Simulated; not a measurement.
**Run report: BN, single-point calculation**

BN (P6₃mc, 4 atoms in the cell), computed with DFT LDA, scalar-relativistic, plane waves, PAW, no spin polarisation.

The structure derives from a Materials Project entry. Figures and captions count atoms from 1; the log counts them from 0 in places.

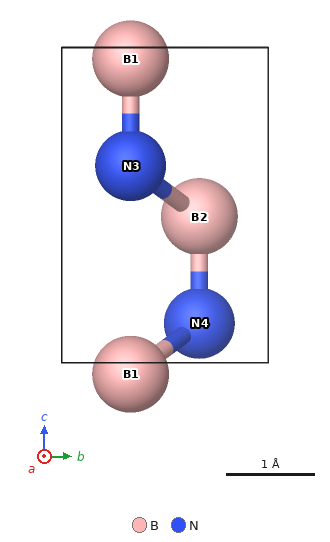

**Figure 1.** The input geometry (ball-and-stick view of the cell of the calculation, along the a axis; atoms are numbered from 1 in the order of the input).

**Results in brief**

- outcome: converged
- space group (tolerance 0.01 Å): P6₃mc (186)
- electrons treated: 16
- free energy: −1048.1506 eV
- Fermi energy: 13.619 eV
- gap on the k-point mesh: 3.94 eV
- pressure: 70.56 GPa
- largest force (length of the vector): 13.245 eV/Å
- hardware: 1 thread of Arm Neoverse N1, 98 GiB of memory available, shared host
- wall time: 6.8 s
- peak memory: 0.3 GiB

**Input file**
```yaml
crystal:
  lattice:
    - [2.7181838759, 0.0, 0.0]
    - [-1.359091938, 2.3540162887, 0.0]
    - [0.0, 0.0, 3.5980599965]
  atoms:
    - { symbol: B, position: [0.6666666667, 0.3333333333, 0.9637824377] }
    - { symbol: B, position: [0.3333333333, 0.6666666667, 0.4637824377] }
    - { symbol: "N", position: [0.6666666667, 0.3333333333, 0.625291269] }
    - { symbol: "N", position: [0.3333333333, 0.6666666667, 0.125291269] }
basis:
  ecutwfc: 520.0
kpoints:
  mp_grid: { grid: [12, 12, 6] }
hamiltonian:
  xc: lda
  pseudopotentials: { kind: paw }
scf:
  occupations: { method: gaussian, width: 0.05 }
output:
  forces: true
  stress: true
  eigenvalues: true
  write_density: true
  write_potential: true
  elf: true
  volumetric_format: npy
```

Command:
```bash
dft run input.yaml --threads 1 --pin off --max-ram 2048MiB --backend cpu --events-out ev --progress --plain --runs-dir out
```

**Output**
```
Engine: dft, aarch64-unknown-linux-gnu
Pseudopotentials: kind: paw
Pseudopotential: B, paw, valence charge 3, recommended cutoff 420 eV (normal), B.paw
Pseudopotential: N, paw, valence charge 5, recommended cutoff 420 eV (normal), N.paw
Functional definition: SPW92
  exchange = slater_x
  correlation = pw_c
Crystal: 4 atoms, lattice volume = 23.023 Å³
Basis set: ecut = 520 eV, 601 PW (Γ)
Bands: 12, of which v1, the nominal top of the filled ones, is band 8 counted from 1 (7 counted from 0)
Symmetry: 12 space group operations
Space group: P63mc (ITA 186), of the structure as read, at distance tolerance 2.8e-5 Å
k-points: 76 of 864 (time reversal used)
Non-local potential: B, projectors of the file, l = 0: 2, l = 1: 2, l = 2: 1
Non-local potential: N, projectors of the file, l = 0: 2, l = 1: 2, l = 2: 1
PAW form: soft (Blöchl's): semilocal exchange-correlation on the pseudo side does not see the compensation charge
PAW frozen core: B, regenerated for the run's functional, and the local potential with it (the file was generated under x = pbe(κ = 0.804, μ = 0.2195149727645171), c = pbe(β = 0.06672455060314922))
PAW frozen core: N, regenerated for the run's functional, and the local potential with it (the file was generated under x = pbe(κ = 0.804, μ = 0.2195149727645171), c = pbe(β = 0.06672455060314922))
PAW one-centre angular grid: B, 110 points (default); XC on 64 Gauss nodes
PAW one-centre angular grid: N, 110 points (default); XC on 64 Gauss nodes
Initial density: superposition of atomic densities (neutral atoms: chi_scale 0, normalization atom), corrected by the library's trained network
Initial wavefunctions: pseudopotential atomic-orbital guess
Functional: x = slater, c = lda
SCF iter   1: F=—  HF=-1048.156000 eV  |F-HF|=—  |Δ(HF+E_count)|=         —  Δρ=8.38e-3  dr2=6.28e-3  ethr=1.77e-3  ⟨swp⟩=6.2  Hψ=5351  notcnv=0
preconditioner: auto → none  [insulator: Δε(μ)=3.934 eV  Ē_g=16.755 eV  σ=0.050 eV  W_gap=1.00  n_scr=2 (ndim 8)  ℏωp=31.0 eV  f_vac=0.000  D(μ)=0.00/eV (n_scr^D=0)  ε∞_Penn≈4.4]
SCF iter   2: F=—  HF=-1048.151830 eV  |F-HF|=—  |Δ(HF+E_count)|=   4.17e-3  Δρ=3.99e-3  dr2=1.08e-3  ethr=3.93e-5  ⟨swp⟩=1.5  Hψ=1739  notcnv=0
SCF iter   3: F=—  HF=-1048.150683 eV  |F-HF|=—  |Δ(HF+E_count)|=   1.15e-3  Δρ=9.63e-4  dr2=1.61e-4  ethr=6.72e-6  ⟨swp⟩=2.7  Hψ=1622  notcnv=0
SCF iter   4: F=—  HF=-1048.150621 eV  |F-HF|=—  |Δ(HF+E_count)|=   6.20e-5  Δρ=1.37e-4  dr2=1.57e-6  ethr=1.01e-6  ⟨swp⟩=2.0  Hψ=1397  notcnv=0
SCF iter   5: F=—  HF=-1048.150620 eV  |F-HF|=—  |Δ(HF+E_count)|=   1.00e-6  Δρ=2.25e-5  dr2=4.84e-8  ethr=9.81e-9  ⟨swp⟩=2.4  Hψ=1544  notcnv=0
SCF iter   6: F=-1048.150620 eV  HF=-1048.150620 eV  |F-HF|=7.91e-11  |Δ(HF+E_count)|=   3.59e-8  Δρ=2.48e-6  dr2=4.16e-10  ethr=3.02e-10  ⟨swp⟩=5.4  Hψ=5180  notcnv=0
SCF 1 converged in 6 iterations: F = -1048.150620 eV  dr2 = 4.16e-10
  greatest PAW one-centre occupation: 0.806 electrons in one spin orbital (limit 2), on the N atom at site 3 (counted from 0), in its partial waves of l = 0
SCF converged after 6 iterations
Free energy (F): -1048.150620 eV
Harris-Foulkes:  -1048.150620 eV  (|F-HF|=7.91e-11)
Internal energy: -1048.150620 eV  (E = F + TS)
E sigma→0 (E₀):  -1048.150620 eV
Fermi energy:    13.618801 eV
--- Per-component energies (eV) ---
  E_band       = 50.661949
  E_kinetic    = 383.971337
  E_local      = -397.261979  (includes V_loc(G=0)·N_el)
  E_nonlocal   = 124.018503
  E_hartree    = 112.297641
  E_xc         = -187.278913
  E_vxc        = -233.803515  (∫ρ·V_xc dr)
  E_paw        = -385.414736  (= ΣΔE_a)
  E_vpaw       = -50.857794  (= ΣTr[D̂ρ^β])
  E_aug_tail   = 0.000013  (compensation charges beyond the density's cutoff)
  E_ewald      = -698.734243
  E_core_change = 0.251757  (= ΣΔE_core)
  E_smearing   = -0.000000  (= −TS)
  E_closure    = -0.000000  (closes the sum)
  Σ components = -1048.150620   (vs F -1048.150620, Δ=0.00e0)
--- Forces (eV/Å), atoms counted from 1 ---
  atom   1  B     -0.00000000    -0.00000000    13.24544192
  atom   2  B      0.00000000     0.00000000    13.24544192
  atom   3  N     -0.00000000     0.00000000   -13.24543070
  atom   4  N      0.00000000    -0.00000000   -13.24543070
  max |Σ_I F_I| component: 2.24e-5 eV/Å
--- Stress (GPa, compression-positive) ---
      -52.341823      -0.000000       0.000000
       -0.000000     -52.341823       0.000000
       -0.000000       0.000000     316.371403
  P = ⅓ Tr σ = 70.5626 GPa (705.626 kbar)
--- Band table (eV; the first three rows and the last of 76) ---
  k-point 0: bands = ["-9.3496", "-3.9354", "1.5350", "7.1852", "7.1852", "9.0243", "11.5582", "11.5582", "17.4076", "17.9554", "17.9554", "20.0736"]
  k-point 1: bands = ["-9.1349", "-4.7015", "2.5004", "7.4051", "7.4051", "8.7530", "11.1500", "11.1500", "17.5164", "18.2058", "18.2058", "19.9181"]
  k-point 2: bands = ["-8.4989", "-6.1307", "4.4473", "7.8936", "8.0422", "8.0422", "10.1591", "10.1591", "17.8812", "18.9680", "18.9680", "19.3664"]
  k-point 75: bands = ["-4.5148", "-4.5148", "1.7170", "1.7170", "3.9062", "3.9062", "9.1372", "9.1372", "21.1516", "21.1516", "22.9067", "22.9067"]
```

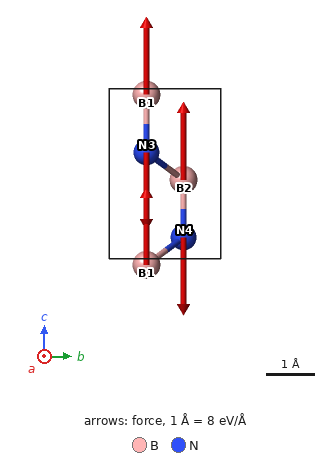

**Figure 2.** Forces on the atoms as red arrows (ball-and-stick view of the cell of the calculation, along the a axis; atoms are numbered from 1 in the order of the input). The largest act on B1, B2 (13.25 eV/Å); N3, N4 (13.25 eV/Å). The geometry is not a stationary point of this energy.

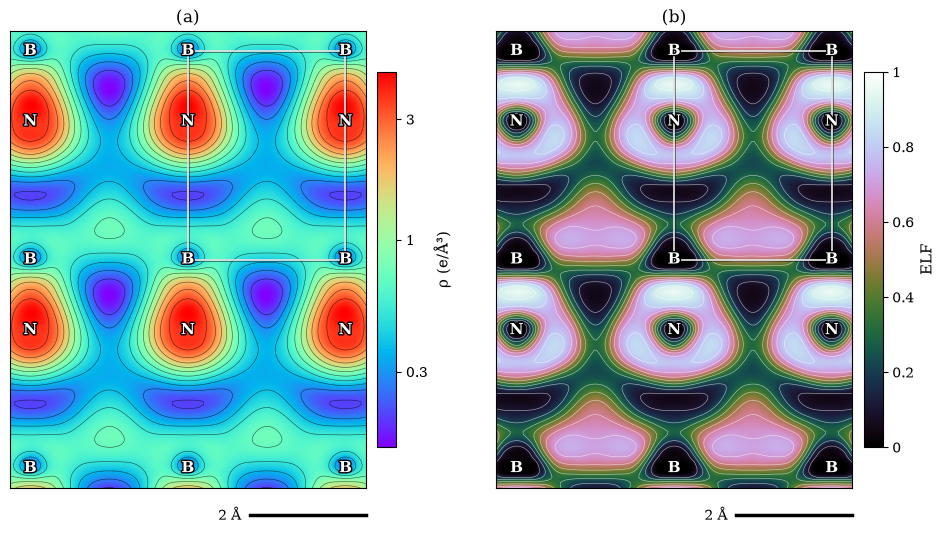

**Figure 3.** (a) valence pseudo-density; (b) ELF on the (010) plane of the conventional cell. Atoms in the plane: B and N. B–N (1.22 Å): the density is about 3 e/Å³ at the midpoint; the ELF peaks at about 0.95 between the atoms (inside overlapping PAW spheres, so only a guide), which marks a polar covalent bond. Away from the nuclei the density in this plane falls to 0.15 e/Å³ at its lowest. The fields are those of the smooth PAW valence density.
